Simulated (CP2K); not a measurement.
# B3LYP/6-31G(d) (spherical functions) run of CH2S (methanethial)

Aim: the vertical singlet–triplet gap of CH2S (methanethial) at B3LYP/6-31G* (spherical functions), from 2 runs. 

Program for the calculation: CP2K 2026.2.

3 further runs of the same task are left out: 1 that didn't finish, 2 set aside as unsound or not needed.

**Measured values to compare with.**

NIST CCCBDB quotes, for the gas: dipole moment 1.65 D.

How close the calculation comes is told below.

## (1) The system as given

The species is CH2S (4 atoms), meant as a singlet with charge 0. SMILES: `C=S`. The coordinates come from a PBE0-D4/def2-TZVP relaxation.

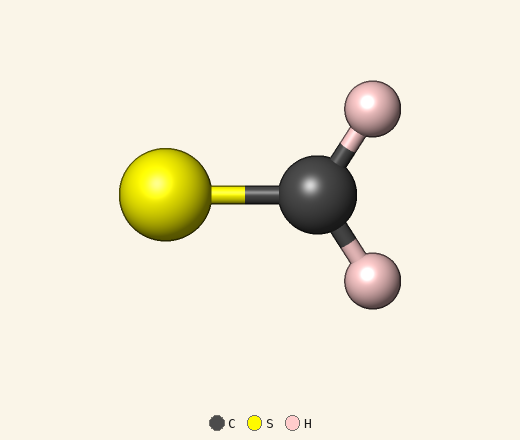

Viewed from a chosen angle; carbon dark grey, sulfur yellow, hydrogen pink.

## (2) The energy at B3LYP/6-31G(d) (spherical functions)

File molecule.xyz:

```xyz
4

C     -0.096100    -0.033540    -0.040190
S      1.308390     0.456540     0.547110
H     -0.972060    -0.177290     0.593080
H     -0.240220    -0.245710    -1.100000
```

File molecule.inp:

```
&FORCE_EVAL
   METHOD QS
   &DFT
      BASIS_SET_FILE_NAME ./6_31gs.basis
      POTENTIAL_FILE_NAME POTENTIAL
      CHARGE 0
      MULTIPLICITY 1
      &QS
         METHOD GAPW
         EPS_DEFAULT 1.0E-10
      &END
      &MGRID
         CUTOFF 280
         REL_CUTOFF 50
         NGRIDS 4
      &END
      ! cluster boundary conditions
      &POISSON
         PERIODIC NONE
         POISSON_SOLVER MULTIPOLE
      &END
      ! SCF settings
      &SCF
         SCF_GUESS ATOMIC
         EPS_SCF 1.0E-07
         MAX_SCF 80
         ADDED_MOS 3
         &DIAGONALIZATION
            ALGORITHM STANDARD
         &END
         &MIXING
            METHOD DIRECT_P_MIXING
            ALPHA 0.4
         &END
      &END
      &XC
         &XC_FUNCTIONAL
            &HYB_GGA_XC_B3LYP
            &END
         &END
         &HF
            FRACTION 0.2
            &SCREENING
               EPS_SCHWARZ 1.0E-10
               SCREEN_ON_INITIAL_P F
            &END
            &INTERACTION_POTENTIAL
               POTENTIAL_TYPE COULOMB
            &END
            &MEMORY
               MAX_MEMORY 1050
            &END
         &END
      &END
      ! extra output
      &PRINT
         &MOMENTS
            PERIODIC F
            REFERENCE COM
            MAX_MOMENT 1
         &END
         &MO ON
            ENERGIES T
            OCCUPATION_NUMBERS T
            NDIGITS 6
            &EACH
               QS_SCF 0
            &END
            ADD_LAST NUMERIC
         &END
         &LOWDIN ON
         &END
         &HIRSHFELD OFF
         &END
      &END
   &END
   ! structure
   &SUBSYS
      &CELL
         ABC [angstrom] 9.3 7.7 8.7
         PERIODIC NONE
      &END
      &TOPOLOGY
         COORD_FILE_NAME molecule.xyz
         COORD_FILE_FORMAT XYZ
         &CENTER_COORDINATES
         &END
      &END
      &KIND C
         BASIS_SET 6-31Gs
         POTENTIAL ALL
         LEBEDEV_GRID 194
         RADIAL_GRID 100
      &END
      &KIND S
         BASIS_SET 6-31Gs
         POTENTIAL ALL
         LEBEDEV_GRID 194
         RADIAL_GRID 100
      &END
      &KIND H
         BASIS_SET 6-31Gs
         POTENTIAL ALL
         LEBEDEV_GRID 194
         RADIAL_GRID 100
      &END
   &END
&END

&GLOBAL
   PROJECT molecule
   RUN_TYPE ENERGY
   PRINT_LEVEL MEDIUM
&END
```

Launch:

```bash
$ OMP_NUM_THREADS=1 cp2k.psmp -i molecule.inp > molecule.out 2>&1
```

The log of the run:

```text
CP2K| version string:                                       CP2K version 2026.2
[...]
 GLOBAL| Method name                                                        CP2K
[...]
 GLOBAL| Run type                                                         ENERGY
[...]
 DFT| Spin restricted Kohn-Sham (RKS) calculation                            RKS
 DFT| Multiplicity                                                             1
[...]
 DFT| Charge                                                                   0
[...]
 FUNCTIONAL| HYB_GGA_XC_B3LYP:
[...]
 QS| Method:                                                                GAPW
[...]
 QS| Density cutoff [a.u.]:                                                140.0
[...]
 QS| Relative density cutoff [a.u.]:                                        25.0
[...]
                             - Atoms:                                          4
[...]
                             - Spherical basis functions:                     36
[...]
 Number of electrons:                                                         24
[...]
     1 P_Mix/Diag. 0.40E+00    1.7     0.44257982      -437.6837977533 -4.38E+02
[...]
    13 DIIS/Diag.  0.64E-07    0.7     0.00000006      -437.4585158757 -7.39E-13
  *** SCF run converged in    13 steps ***
[...]
  Overlap energy of the core charge distribution:               0.00000272274962
  Self energy of the core charge distribution:               -203.87718666563003
  Core Hamiltonian energy:                                   -234.69713209465817
  Hartree energy:                                              49.50893998225615
  Exchange-correlation energy:                                 -4.37391685509034
  Hartree-Fock Exchange energy:                                -6.17579230309585
[...]
                     Mulliken Population Analysis
 #  Atom  Element  Kind  Atomic population                           Net charge
       1     C        1          6.350133                             -0.350133
       2     S        2         16.034445                             -0.034445
       3     H        3          0.808268                              0.191732
       4     H        3          0.807154                              0.192846
 # Total charge                             24.000000                 -0.000000
[...]
  Dipole moment [Debye]
    X= -0.1663866E+01 Y= -0.5844949E+00 Z= -0.7025274E+00  Total=      1.8983224
 ENERGY| Total FORCE_EVAL ( QS ) energy [hartree]           -437.458515875689841
[...]
```

It took 11 s on 1 thread of Arm Neoverse V2, shared host; peak memory 0.41 GiB.

## (3) The triplet at the same level

molecule.xyz is that of step 2.

File run.inp:

```
&GLOBAL
  PROJECT run
  RUN_TYPE ENERGY
  PRINT_LEVEL MEDIUM
&END
&FORCE_EVAL
  METHOD QS
  &DFT
    BASIS_SET_FILE_NAME ./6_31gs.basis
    POTENTIAL_FILE_NAME POTENTIAL
    MULTIPLICITY 3
    UKS T
    &QS
      METHOD GAPW
      EPS_DEFAULT 1.0E-10
    &END
    &MGRID
      CUTOFF 280
      REL_CUTOFF 50
      NGRIDS 4
    &END
    &POISSON
      PERIODIC NONE
      POISSON_SOLVER MULTIPOLE
    &END
    &SCF
      SCF_GUESS ATOMIC
      EPS_SCF 1.0E-07
      MAX_SCF 150
      ADDED_MOS 5
      &DIAGONALIZATION
        ALGORITHM STANDARD
      &END
      &MIXING
        METHOD DIRECT_P_MIXING
        ALPHA 0.4
      &END
    &END
    &XC
      &XC_FUNCTIONAL
        &HYB_GGA_XC_B3LYP
        &END
      &END
      &HF
        FRACTION 0.2
        &SCREENING
          EPS_SCHWARZ 1.0E-10
        &END
        &MEMORY
          MAX_MEMORY 1050
        &END
      &END
    &END
    &PRINT
      &MOMENTS
        PERIODIC F
        REFERENCE COM
        MAX_MOMENT 1
      &END
      &MO ON
        ENERGIES T
        OCCUPATION_NUMBERS T
        NDIGITS 6
        &EACH
          QS_SCF 0
        &END
        ADD_LAST NUMERIC
      &END
      &LOWDIN ON
      &END
      &HIRSHFELD OFF
      &END
      &MO_MOLDEN ON
        NDIGITS 8
      &END
    &END
  &END
  &SUBSYS
    &CELL
      ABC 9.3 7.7 8.7
      PERIODIC NONE
    &END
    &TOPOLOGY
      COORD_FILE_NAME molecule.xyz
      COORD_FILE_FORMAT XYZ
      &CENTER_COORDINATES
      &END
    &END
    &KIND C
      BASIS_SET 6-31Gs
      POTENTIAL ALL
      LEBEDEV_GRID 194
      RADIAL_GRID 100
    &END
    &KIND S
      BASIS_SET 6-31Gs
      POTENTIAL ALL
      LEBEDEV_GRID 194
      RADIAL_GRID 100
    &END
    &KIND H
      BASIS_SET 6-31Gs
      POTENTIAL ALL
      LEBEDEV_GRID 194
      RADIAL_GRID 100
    &END
  &END
&END
```

Launch:

```bash
$ OMP_NUM_THREADS=1 cp2k.psmp -i run.inp > run.out 2>&1
```

The log of the run:

```text
CP2K| version string:                                       CP2K version 2026.2
[...]
 GLOBAL| Method name                                                        CP2K
[...]
 GLOBAL| Run type                                                         ENERGY
[...]
 DFT| Spin unrestricted (spin-polarized) Kohn-Sham calculation               UKS
 DFT| Multiplicity                                                             3
[...]
 DFT| Charge                                                                   0
[...]
 FUNCTIONAL| HYB_GGA_XC_B3LYP:
[...]
 QS| Method:                                                                GAPW
[...]
 QS| Density cutoff [a.u.]:                                                140.0
[...]
 QS| Relative density cutoff [a.u.]:                                        25.0
[...]
                             - Atoms:                                          4
[...]
                             - Spherical basis functions:                     36
[...]
 Number of electrons:                                                         13
[...]
     1 P_Mix/Diag. 0.40E+00    2.1     0.27288838      -437.7572912471 -4.38E+02
[...]
    16 DIIS/Diag.  0.34E-07    1.2     0.00000004      -437.3882638410 -3.98E-13
  *** SCF run converged in    16 steps ***
[...]
  Overlap energy of the core charge distribution:               0.00000272274962
  Self energy of the core charge distribution:               -203.87718666563003
  Core Hamiltonian energy:                                   -234.55088273303554
  Hartree energy:                                              49.43985011173672
  Exchange-correlation energy:                                 -4.39633990298082
  Hartree-Fock Exchange energy:                                -6.18736937713624
[...]
  Ideal and single determinant S**2 :                    2.000000       2.004634
[...]
                     Mulliken Population Analysis
 #  Atom  Element  Kind  Atomic population (alpha,beta) Net charge  Spin moment
       1     C        1         3.664259     2.876904    -0.541163     0.787354
       2     S        2         8.514130     7.345766     0.140104     1.168364
       3     H        3         0.410729     0.388584     0.200687     0.022145
       4     H        3         0.410883     0.388746     0.200372     0.022137
 # Total charge and spin       13.000000    11.000000    -0.000000     2.000000
[...]
  Dipole moment [Debye]
    X= -0.6994513E+00 Y= -0.2447172E+00 Z= -0.2936849E+00  Total=      0.7971006
 ENERGY| Total FORCE_EVAL ( QS ) energy [hartree]           -437.388263841009291
[...]
```

Run time: 20 s. Hardware: 1 thread of Arm Neoverse V2, shared host; peak memory 0.49 GiB.

## (4) What came out

Level: B3LYP/6-31G* (spherical functions).

```
                                        quantity          value
                           singlet: total energy  -437.45852 Eh
                          singlet: dipole moment         1.90 D
                            singlet: HOMO energy       -6.30 eV
                            singlet: LUMO energy       -2.48 eV
                          singlet: HOMO–LUMO gap        3.83 eV
                           triplet: total energy  -437.38826 Eh
                          triplet: dipole moment         0.80 D
     triplet: HOMO energy (highest over α and β)       -4.42 eV
                                   triplet: ⟨S²⟩          2.005
vertical energy of the triplet above the singlet       1.912 eV
```

At this shape the triplet lies 1.91 eV (184 kJ/mol) above the singlet. At B3LYP/6-31G*: Experiment gives 1.65 D for the dipole moment (NIST CCCBDB), so the computed value is 0.25 D (15 %) too high.
